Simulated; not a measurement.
# The band structure of SiSe₂

A single layer of SiSe₂ with a hexagonal cell, 2.9 Å from its lowest to its highest nuclei, a = 3.510 Å in the plane. The plot shows bands calculated with the PBE functional (a plane-wave cutoff of 420 eV and 7 × 7 × 1 k-points). Zero is the top of the valence band.

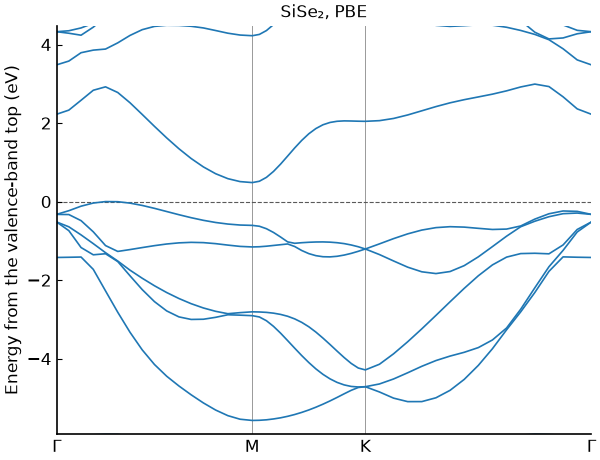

Along this path the valence-band top lies between Γ and M (about 25 % of the way from Γ) and the conduction-band bottom at M. The gap between them is 0.48 eV and indirect; the smallest vertical gap is 1.09 eV, at M. The top valence bands (5 of them) reach down to −5.6 eV. PBE as a rule gives too small a gap, so the measured one is probably larger. The run leaves out spin–orbit coupling, which splits some of these bands by up to a few tenths of an eV.

| point | highest filled (eV) | lowest empty (eV) | difference (eV) |
| --- | --- | --- | --- |
| Γ | −0.33 | 2.22 | 2.55 |
| M | −0.61 | 0.48 | 1.09 |
| K | −1.21 | 2.04 | 3.25 |

The run (SCF and bands, PBE, SiSe2, 3 atoms, k-mesh 7×7×1, cutoff 420 eV) took 1.5 s on 4 threads of Arm Neoverse V2, shared host.
